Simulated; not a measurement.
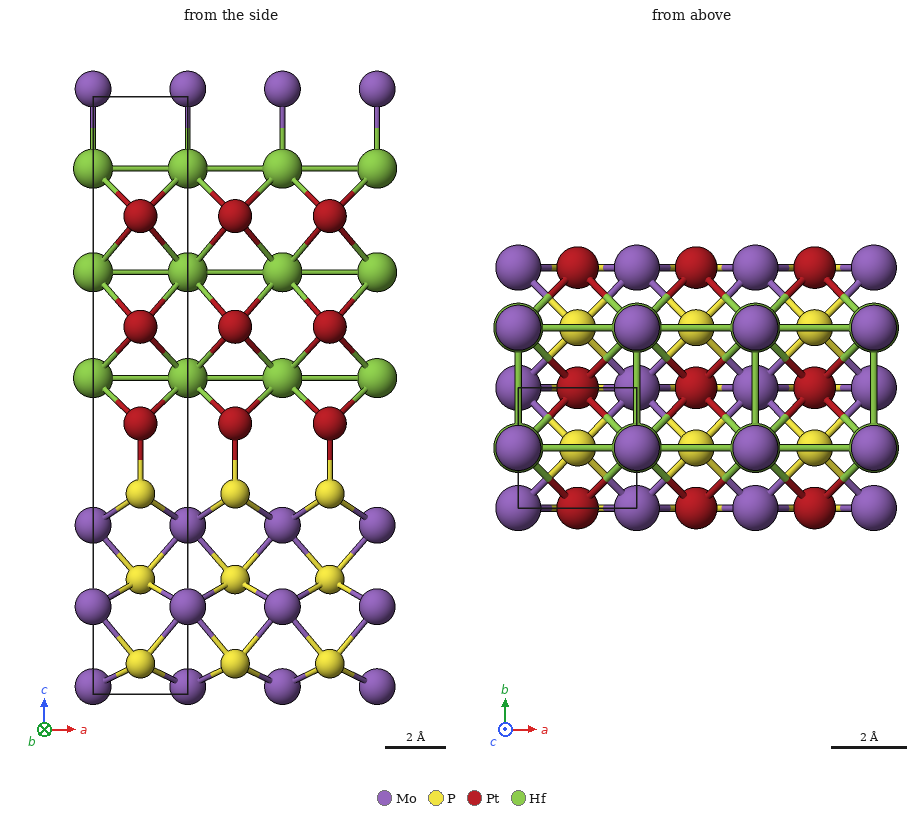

A ball-and-stick picture of a periodic stack of two materials, seen from the side and from above; the box is the simulation cell in a reduced setting, and 3×2 cells are drawn in the plane (a layer on the cell's face shows at both ends).

**Which crystals and which planes make up the interface?**

MoP (1 0 0) (P-6m2, 6 atoms) and HfPt (1 0 0) (Pm-3m, 6 atoms).

**Give the in-plane cell and the period of the stack.**

The in-plane vectors are 3.20 and 3.24 Å long, those of MoP, to which HfPt is strained; the stack repeats after 20.2 Å.

The atoms and the stacking vector were relaxed with DFT PBE, scalar-relativistic, plane waves, PAW, the in-plane cell held. The two parents, named as they started, are listed structures, not always the stable forms, and thin layers can change their stacking on relaxation.

The PBE cell relaxation behind this (12 atoms in its input) took 13 min of wall time on 4 threads of Arm Neoverse V1, with a peak memory of 1.7 GiB. The host was shared, and the program was a development build.
